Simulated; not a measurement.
# ThSiO4 (I4_1/amd): Te_Si, q = +1, part 2 of 2

One charge state (+1) of a substitutional impurity in ThSiO4 (I4_1/amd), run in a cell of 48 host atoms with 1 Si taken out and 1 Te put in.

Plane-wave PAW DFT, PBEsol; relaxation and single points of a defect supercell at fixed charge in a uniform background.

So far: The structure; Geometry, PBEsol.

## 2. Geometry, PBEsol (continued)

Level of this step: plane-wave PAW DFT, PBEsol; relaxation of all atoms of a defect supercell at fixed charge in a uniform background.

Relaxation path:

```csv
step,energy less that of the first step (eV),largest force component (eV/Å)
1,0.0000,13.8684
2,-5.6616,3.2845
3,-6.8636,0.9875
4,-7.1624,0.4314
5,-7.2245,0.5562
6,-7.3078,0.3840
7,-7.4426,0.4019
8,-7.4934,0.0671
9,-7.4952,0.0380
10,-7.4960,0.0098
```

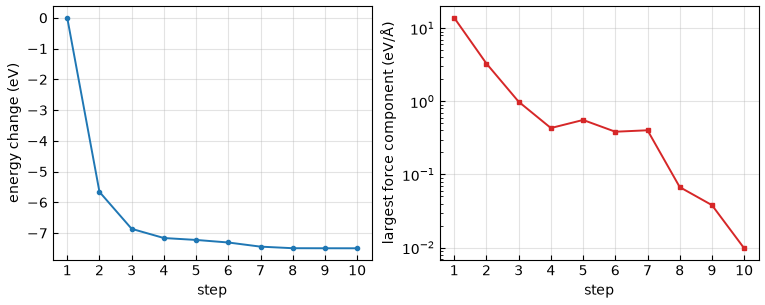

Energy and largest force along the relaxation.

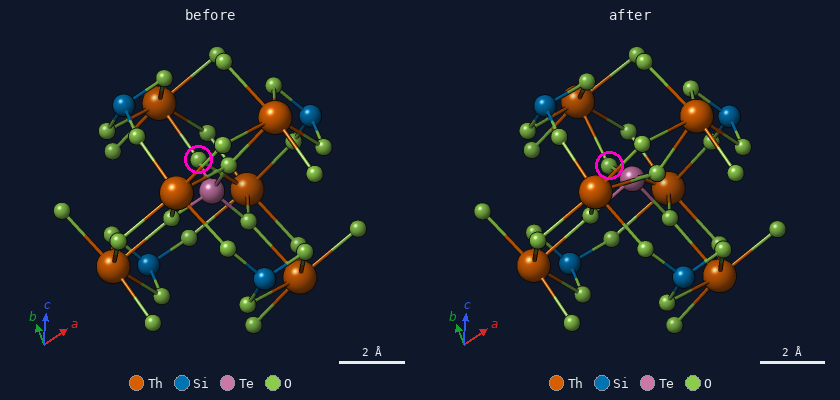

Before and after: the atoms that start within 5 Å of the centre. O18, which moves most, is ringed if it is among them.

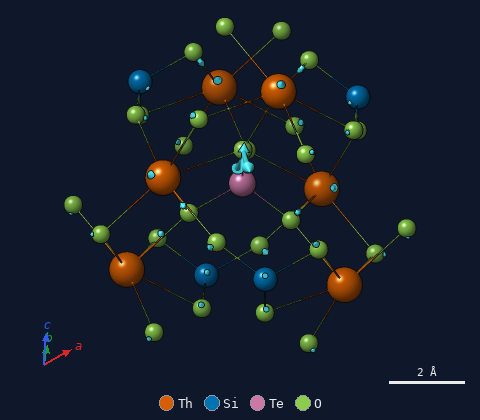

Displacements in the relaxation from the typed sites near the centre, exaggerated, the mean shift taken out; the longest in the cell stands for 0.59 Å.

The atoms that moved most (Å, from the sites as typed, ahead of the random displacement, the mean shift of all atoms taken out):

```
atom      dx      dy      dz  length
 O18   0.129  -0.478   0.315   0.587
 O47  -0.451   0.131  -0.314   0.565
Te11   0.265   0.252  -0.002   0.366
 O26  -0.117  -0.029   0.059   0.134
 O39  -0.031  -0.110  -0.057   0.128
 Th2   0.007   0.011  -0.121   0.122
 Th6   0.092  -0.031   0.073   0.121
 Th4   0.010   0.008   0.120   0.121
```

The largest force component ends at 0.0098 eV/Å, within the tolerance of 0.02 eV/Å. The energy fell by 7.50 eV, counted from the randomly displaced start.

Neighbours of Te11 at the end:

```
atom  distance (Å)
 O34         1.870
 O31         1.871
 O18         1.918
 O47         1.918
 O41         3.267
 O24         3.281
 Th2         3.289
 Th4         3.292
```

## 3. Levels and charges at this geometry

This run also reports how far each state near the gap is spread, and the spin density at the nuclei.

Input file qp1_M1.point/input.yaml:

```yaml
crystal:
  checkpoint: "../qp1_M1.relax.run"
  host: checkpoint
total_charge: 1
basis:
  ecutwfc: 420
  xc_grid: 2
hamiltonian:
  xc: pbesol
kpoints:
  mp_grid: { grid: [1, 1, 1], shift: [0.25, 0.25, 0.25] }
magnetization:
  spin_polarized: true
  initial_magnetization: 1
  spin_locking: { lock_magnetization: hard }
scf:
  occupations: { method: fixed }
  max_iter: 60
output:
  forces: true
  eigenvalues: true
  charged_corrections:
    epsilon: [3.7, 3.7, 3.93]
    static_epsilon: [13.47, 13.47, 11.97]
    defect_position: [0.5, 0.5, 0.5]
  eigenstates: { localisation: true }
  populations: true
  efg: {}
checkpoint:
  read: "../qp1_M1.relax.run"
  write: "../qp1_M1.point.run"
  compress: false
  write_wavefunctions: false
  write_every: 100000
```

Started as:

```
$ dft run input.yaml --threads 4 --pin off --max-ram 7536MiB --backend cpu --events-out ev --progress --plain --runs-dir out
```

Numbers of over 12 decimals in the logs are rounded to 6 here.

What it wrote:

```text
[...]
crystal.checkpoint: the structure is that of <dir>, a `relax` run, at its step 10: its result, under pbesol at a charge of 1 e; 48 atoms read, 0 with a starting moment; crystal.structure_sha256 for this input is
Th: projections on atomic orbitals take those of the free atom [Xe 4f14 5d10] 5f0 6s2 6p6 6d2 7s2, of charge +0.00 (hamiltonian.pseudopotentials.projection_atoms); [...]
Te, Th: output.efg is read without spin–orbit coupling, which moves field gradients at and beside such atoms by some per cent and up to a factor of two; PAW files take it under magnetization.noncollinear and magnetization.spin_orbit
[...]
Crystal: 48 atoms, lattice volume = 640.664 Å³
Basis set: ecut = 420 eV, 12505 PW (Γ), exchange–correlation on 128×128×144 points (8 copies of the dense FFT grid, shifted against one another)
Bands: 214, of which v1, the nominal top of the filled ones, is band 166 counted from 1 (165 counted from 0)
Symmetry: 1 space group operations
[...]
k-points: 1
[...]
Stability of the state it starts from, as read at its close in the collinear treatment: not read negative (Ritz values of 1 − χ₀K, real part plus size of imaginary part, from 1.0 to 1.1, by its mixing steps under no symmetry); [...]
Starting moments: Σ|m| = 1 μB on 48 of 48 sites; this step starts from the density that it was given
[...]
SCF iter   1: F=—  HF=-133731.823590 eV  |F-HF|=—  |Δ(HF+E_count)|=         —  Δρ=1.10e-6 (↑1.09e-6 ↓1.10e-6)  dr2=2.57e-8  dr2_m=1.01e-10  M=1.000 μB ∫|m|=1.088 μB  β_m=0.30  ethr=2.45e-11  ⟨swp⟩=4.0  Hψ=1046  notcnv=0
[...]
SCF iter   2: F=-133731.823590 eV  HF=-133731.823590 eV  |F-HF|=1.25e-8  |Δ(HF+E_count)|=   6.69e-9  Δρ=7.86e-7 (↑7.84e-7 ↓7.86e-7)  dr2=1.51e-8  dr2_m=5.43e-11  M=1.000 μB ∫|m|=1.088 μB  ethr=7.77e-12  ⟨swp⟩=2.0  Hψ=767  notcnv=0
SCF 1 converged in 2 iterations: F = -133731.823590 eV  dr2 = 1.51e-8
[...]
SCF converged after 2 iterations
[...]
Magnetization: 1.0000 μB (166.0000 up, 165.0000 down)
Absolute magnetization: 1.0922 μB (∫|ρ↑−ρ↓|, with the PAW one-centre terms)
[...]
Per-site moments (μB) at R_I (Å): [(1.425311287968314e-5, 0.971391), (0.000393201, 0.971341), (8.466797031288446e-5, 0.968752), [... 45 left out ...]
Free energy (F): -133731.823590 eV
[...]
Internal energy: -133731.823590 eV  (E = F + TS)
E sigma→0 (E₀):  -133731.823590 eV
Fermi energy:    8.510962 (↑ 8.510962, ↓ 7.920769) eV
[...]
--- Forces (eV/Å), atoms counted from 1 ---
  atom   1  Th     0.00018946     0.00093888     0.00266916
  atom   2  Th    -0.00300481     0.00407772    -0.00232844
  [... 1 atom left out ...]
  atom   4  Th    -0.00418737     0.00515318     0.00020660
  [... 6 atoms left out ...]
  atom  11  Te     0.00157173     0.00931923    -0.00898041
  [... 6 atoms left out ...]
  atom  18  O      0.00060911     0.00273415     0.00977462
  [... 5 atoms left out ...]
  atom  24  O     -0.00038071     0.00517620     0.00085773
  [... 6 atoms left out ...]
  atom  31  O     -0.00845903    -0.00457735     0.00109579
  [... 2 atoms left out ...]
  atom  34  O      0.00031762     0.00163902    -0.00110107
  [... 3 atoms left out ...]
  atom  38  O     -0.00204724     0.00035471     0.00085931
  [... 2 atoms left out ...]
  atom  41  O     -0.00734124    -0.00167690    -0.00087148
  [... 5 atoms left out ...]
  atom  47  O     -0.00293886    -0.00501653     0.00736089
  [... 1 atom left out ...]
  max |Σ_I F_I| component: 3.61e-5 eV/Å
--- PAW observables at the nuclei: V_zz in 10²¹ V/m², potentials from the cell's mean, atoms counted from 1 ---
  [... 2 lines on atoms farther from the defect left out ...]
  atom   2  Th V_zz =   -17.052525   η = 0.2858   by run symmetry: allowed
            electrostatic potential = -20415.408519 V   contact ρ = 31035293.156639 e/Å³   contact ρ_s (e/Å³): all electrons -0.181927, valence -0.175686
  [... 2 lines on atoms farther from the defect left out ...]
  atom   4  Th V_zz =   -16.688594   η = 0.3507   by run symmetry: allowed
[...]
atom  11  Te V_zz =   -16.655664   η = 0.6183   by run symmetry: allowed
[...]
atom  18  O  V_zz =    +9.718726   η = 0.0473   by run symmetry: allowed
[...]
atom  24  O  V_zz =    +4.483596   η = 0.5868   by run symmetry: allowed
[...]
atom  31  O  V_zz =   +11.562675   η = 0.1707   by run symmetry: allowed
[...]
atom  34  O  V_zz =   +11.524851   η = 0.1466   by run symmetry: allowed
[...]
atom  38  O  V_zz =    +5.261679   η = 0.0543   by run symmetry: allowed
[...]
atom  41  O  V_zz =    +4.520009   η = 0.6244   by run symmetry: allowed
[...]
atom  47  O  V_zz =    +9.732170   η = 0.0393   by run symmetry: allowed
[...]
F Makov-Payne    = n/a  (the rows are of the electrons' constant alone; dft place-levels tells what screens the charge)
[...]
--- Band table (eV) ---
[...]
--- Löwdin populations: 48 sites ---
  site symbol       q [e]    m [muB]
     0     Th     10.7698     0.0002
     1     Th     10.8518    -0.0006
  [... 1 atom left out ...]
     3     Th     10.8526     0.0003
  [... 6 atoms left out ...]
    10     Te     13.7463     0.2892
  [... 6 atoms left out ...]
    17      O      6.5672     0.2654
  [... 5 atoms left out ...]
    23      O      6.6373     0.0041
  [... 6 atoms left out ...]
    30      O      6.6397     0.0280
  [... 2 atoms left out ...]
    33      O      6.6414     0.0337
  [... 3 atoms left out ...]
    37      O      6.6052     0.0086
  [... 2 atoms left out ...]
    40      O      6.6412    -0.0003
  [... 5 atoms left out ...]
    46      O      6.5637     0.2648
  [... 1 atom left out ...]
  spilling = 0.007041 (of n_electrons = 331.000000)
```

Elapsed: 21 s, on 4 threads of Arm Neoverse V1, shared host; peak memory 1.7 GiB; 74 s of CPU time.

States next to the filling edge at the first k-point, on the run's own zero (eigenstates.tsv). The participation number counts the atoms that a state is spread over, of 48; bands count from 0.

```csv
spin,band,energy (eV),occupation,participation,largest share on,share
down,159,7.628,1.00,27.9,O38,0.07
down,160,7.654,1.00,23.9,O21,0.08
down,161,7.766,1.00,22.4,O35,0.08
down,162,7.865,1.00,24.6,O28,0.07
down,163,7.888,1.00,20.6,O19,0.07
down,164,7.921,1.00,26.3,O21,0.06
down,165,9.204,0.00,5.3,Te11,0.26
down,166,12.491,0.00,7.6,Te11,0.31
down,167,12.897,0.00,12.2,Te11,0.16
down,168,13.176,0.00,9.1,Th2,0.24
down,169,13.242,0.00,9.1,Th4,0.22
up,160,7.644,1.00,23.4,O44,0.08
up,161,7.755,1.00,21.8,O35,0.08
up,162,7.859,1.00,25.1,O28,0.07
up,163,7.885,1.00,20.6,O19,0.06
up,164,7.913,1.00,25.8,O37,0.06
up,165,8.511,1.00,6.0,Te11,0.25
up,166,12.246,0.00,6.5,Te11,0.34
up,167,12.822,0.00,11.6,Te11,0.18
up,168,13.171,0.00,9.2,Th2,0.23
up,169,13.237,0.00,9.0,Th4,0.23
up,170,13.283,0.00,11.4,Th4,0.15
```

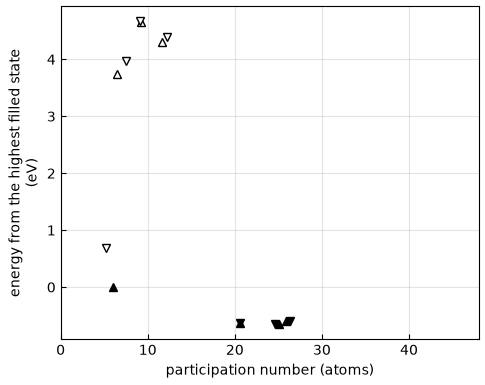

States next to the filling edge at the first k-point: energy against spread. Filled marks are occupied, open marks empty; triangles up and down are the spins.

Under PBEsol at one point at (¼, ¼, ¼), the highest filled state is spin up, spread over 6 of 48 atoms, and the lowest empty one, 0.69 eV above it, is spin down, spread over 5 of 48 atoms.

Valence electrons by atom (Löwdin), nearest atoms first, with the excess over far atoms of the same element, which can also hold differences between inequivalent host sites (the log counts sites from 0):

```
atom  distance from the centre (Å)  electrons  excess
Te11                          0.36     13.746       -
 O31                          1.66      6.640   0.017
 O34                          1.67      6.641   0.018
 O47                          2.00      6.564  -0.059
 O18                          2.01      6.567  -0.056
 Th4                          3.27     10.853   0.057
 Th2                          3.27     10.852   0.056
 O24                          3.43      6.637   0.014
```

The largest moments in the atoms' spheres: O18 0.24, O47 0.24, Te11 0.07, O34 0.04, O31 0.03, O27 0.01 μB.

Isotropic hyperfine couplings from the contact spin densities (Fermi contact term with core polarisation, no dipolar part), the largest:

```csv
atom,isotope,distance from the centre (Å),contact spin density (e/Å³),A (MHz)
Te11,125Te,0.36,42.0,-8860.6
O47,17O,2.00,0.436,-39.2
O18,17O,2.01,0.417,-37.5
Th8,229Th,3.90,0.550,11.7
O31,17O,1.66,0.126,-11.3
O34,17O,1.67,0.120,-10.8
Th5,229Th,3.91,0.370,7.9
Th6,229Th,4.01,-0.255,-5.4
Th4,229Th,3.27,-0.219,-4.7
O26,17O,3.69,0.0486,-4.4
```

From the caveats of place-levels on the PBEsol run of this state at one point at (¼, ¼, ¼), each cut to its opening words:

- charge +1 (1 μB): it parts from the run at its places by a charge that spreads by about 1.7 Å along one vector (1.4 Å or more is wide), by its potential at epsilon [3.7, 3.7, [...]
- charge +1 (1 μB): its alignment with the host at atomic sites is doubtful: the cell is too small to show whether the defect's potential has decayed: take a larger one

## 4. Summary of results

```
charge                                                                 : +1
total moment                                                           : 1.00 μB, locked in the input
energy gained in the first finished relaxation of this state as set up : 7.50 eV, from the randomly displaced start
largest displacement from the ideal sites                              : 0.59 Å
neighbours of Te11                                                     : O 1.87, O 1.87, O 1.92, O 1.92, O 3.27, O 3.28, Th 3.29, Th 3.29 Å
correction by place-levels, image charge and alignment (PBEsol)        : 0.44 eV
move of Te11 off its site                                              : 0.37 Å
highest filled state at the first k-point                              : spin up, spread over 6 of 48 atoms
lowest empty state at the first k-point                                : 0.69 eV above it, spin down, spread over 5 of 48 atoms
largest moment in an atom's sphere                                     : 0.24 μB on O18; 1 other comes within a tenth of that
largest contact hyperfine coupling                                     : -8861 MHz (125Te, Te11)
```

What this shows: At charge +1 the cell relaxes by 7.50 eV from its start (a figure that depends in part on that start) in its first finished relaxation; after the last one (PBEsol) atoms stand up to 0.59 Å from the ideal sites; at the first k-point the highest filled state is spread over 6 of 48 atoms and the lowest empty one lies 0.69 eV above it. place-levels (PBEsol) holds charge +1 at 1 μB, and puts (+1/0) at 0.88 eV above the valence top, with a gap of 4.98 eV. The energy fell by 7.496 eV from the randomly displaced start; against the sites as typed, O18 ends farthest off, by 0.59 Å, once the mean shift is taken out. Against a neutral run at the same places, place-levels reads the difference in charge as wide (1.68 Å where it is widest against the cell, wide from 1.36 Å); the carrier so read can be that of either run. What this leaves open: one k-point off the zone centre stands for the whole zone; PBEsol makes the gap too small and tends to spread out bound carriers; spin–orbit coupling, which can matter with heavy atoms, is left out.

[Logs are printed without paths, hosts, clocks, repeated set-up lines and the standing remarks that a program may print on its own settings, such as how far it seeks lower states.]

[Hosts, paths, dates, database ids (printed as entryN), source tags and the programs' standing remarks are cut or masked in the printed files.]

[A defect's name tells the site on which it was built; relaxed atoms can leave that site.]

[For some hosts the program warned that the k-mesh of the response run may be too coarse for force constants and the static dielectric constant; such warnings are not shown here.]
